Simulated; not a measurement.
# Run report: Ga$_{4}$CN$_{4}$, single-point calculation (part 1 of 4)

System: Ga$_{4}$CN$_{4}$ (slab, 9 atoms in the cell).
Method: DFT, LDA, plane waves, PAW, PAW set soft_1, spin-polarised.

The structure derives from an entry of the Crystallography Open Database. Figures and captions count atoms from 1; the log counts them from 0 in places.

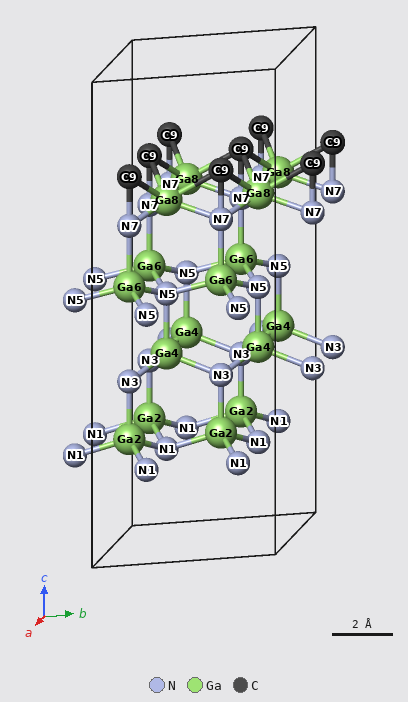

Figure 1. The input geometry (ball-and-stick view of the 2 × 2 repeat of the cell, with the vacuum cut short, seen slightly off an axis; bonded neighbours outside the cell are drawn too; atoms are numbered from 1 in the order of the input). An atom can appear more than once, as a periodic image.

Summary:

- outcome: converged
- electrons treated: 76
- free energy: −16562.5587 eV
- Fermi energy: 1.264 eV
- gap on the k-point mesh: none (metallic)
- net moment of the cell: −0.35 μB
- integrated absolute moment: 0.72 μB
- largest force (length of the vector): 2.745 eV/Å
- hardware: 2 threads of Arm Neoverse V1, 24 GiB of memory available, shared host
- wall time: 99 s (CPU time 3.3 min)
- peak memory: 0.5 GiB

Settings chosen away from the usual ones: hamiltonian.xc set to lda (from pbe); scf.mixing.preconditioner set to local_kerker; basis.ecutwfc removed. Notes on the run: the PAW datasets were made with another functional; the state was not tested for a lower one.

Input file:
```yaml
crystal:
  lattice:
    - [3.2186527232, 0.0, 0.0]
    - [-1.6093263616, 2.7874350242, 0.0]
    - [0.0, 0.0, 24.0281857663]
  atoms:
    - { symbol: "N", position: [0.3333333333, 0.6666666667, 0.1664711618] }
    - { symbol: Ga, position: [0.6666666667, 0.3333333333, 0.1933710318] }
    - { symbol: "N", position: [0.6666666667, 0.3333333333, 0.2755823557] }
    - { symbol: Ga, position: [0.3333333333, 0.6666666667, 0.3024822256] }
    - { symbol: "N", position: [0.3333333333, 0.6666666667, 0.3877397553] }
    - { symbol: Ga, position: [0.6666666667, 0.3333333333, 0.4109598634] }
    - { symbol: "N", position: [0.6666666667, 0.3333333333, 0.4977427181] }
    - { symbol: Ga, position: [0.3333333333, 0.6666666667, 0.5213954099] }
    - { symbol: C, position: [0.6666666667, 1.3333333333, 0.5676963298], spin: 2.0 }
kpoints:
  mp_grid: { grid: [9, 9, 1] }
hamiltonian:
  xc: lda
  pseudopotentials: { kind: paw, paw: { folder: soft_1 } }
scf:
  occupations: { method: gaussian, width: 0.05 }
  mixing: { preconditioner: local_kerker }
output:
  forces: true
  eigenvalues: true
magnetization:
  spin_polarized: true
efield:
  axis: 3
  dipole_correction: true
  ramp_width: 0.04
```

Run as:
```bash
dft run input.yaml --threads 2 --pin off --max-ram 6144MiB --backend cpu --events-out ev --progress --plain --runs-dir out
```

The program's output:
```
Warning: [file] the record states the generating functional pbe (its physics header spells it `PBE`), which answers neither for hamiltonian.xc's functional nor for the lda family's — results may be inconsistent (PPs are generated against a specific XC)
Warning: [file] the record states the generating functional pbe (its physics header spells it `PBE`), which answers neither for hamiltonian.xc's functional nor for the lda family's — results may be inconsistent (PPs are generated against a specific XC)
Warning: [file] the record states the generating functional pbe (its physics header spells it `PBE`), which answers neither for hamiltonian.xc's functional nor for the lda family's — results may be inconsistent (PPs are generated against a specific XC)
Engine: dft, aarch64-unknown-linux-gnu
Pseudopotentials: kind: paw
Pseudopotential: N, paw, valence charge 5, recommended cutoff 420 eV (normal), [file]
Pseudopotential: Ga, paw, valence charge 13, recommended cutoff 420 eV (normal), [file]
Pseudopotential: C, paw, valence charge 4, recommended cutoff 420 eV (normal), [file]
Functional definition: SPW92
  exchange = slater_x
  correlation = pw_c
Crystal: 9 atoms, lattice volume = 215.576 Å³
Basis set: ecut = 420 eV, 4317 PW (Γ)
Bands: 48, of which v1, the nominal top of the filled ones, is band 38 counted from 1 (37 counted from 0)
Symmetry: 6 space group operations
k-points: 12 of 81 (time reversal used)
Non-local potential: N, projectors of the file, l = 0: 2, l = 1: 2, l = 2: 1
Non-local potential: Ga, projectors of the file, l = 0: 2, l = 1: 2, l = 2: 3, l = 3: 1
Non-local potential: C, projectors of the file, l = 0: 2, l = 1: 2, l = 2: 1
PAW form: soft (Blöchl's): semilocal exchange-correlation on the pseudo side does not see the compensation charge
PAW frozen core: N, regenerated for the run's functional, and the local potential with it (the file was generated under x = pbe(κ = 0.804, μ = 0.2195149727645171), c = pbe(β = 0.06672455060314922))
PAW frozen core: Ga, regenerated for the run's functional, and the local potential with it (the file was generated under x = pbe(κ = 0.804, μ = 0.2195149727645171), c = pbe(β = 0.06672455060314922))
PAW frozen core: C, regenerated for the run's functional, and the local potential with it (the file was generated under x = pbe(κ = 0.804, μ = 0.2195149727645171), c = pbe(β = 0.06672455060314922))
PAW one-centre angular grid: N, 110 points (default); XC on 64 Gauss nodes
PAW one-centre angular grid: Ga, 590 points (default); XC on 64 Gauss nodes
PAW one-centre angular grid: C, 110 points (default); XC on 64 Gauss nodes
Initial density: superposition of atomic densities (neutral atoms: chi_scale 0, normalization atom)
Starting moments: Σ|m| = 2 μB on 1 of 9 sites
Initial wavefunctions: pseudopotential atomic-orbital guess
Functional: x = slater, c = lda
spin=Collinear: local-Kerker preconditioning applied to the charge; magnetization (m = ρ↑ − ρ↓) channel mixes plain (no charge-response kernel on spin).
```
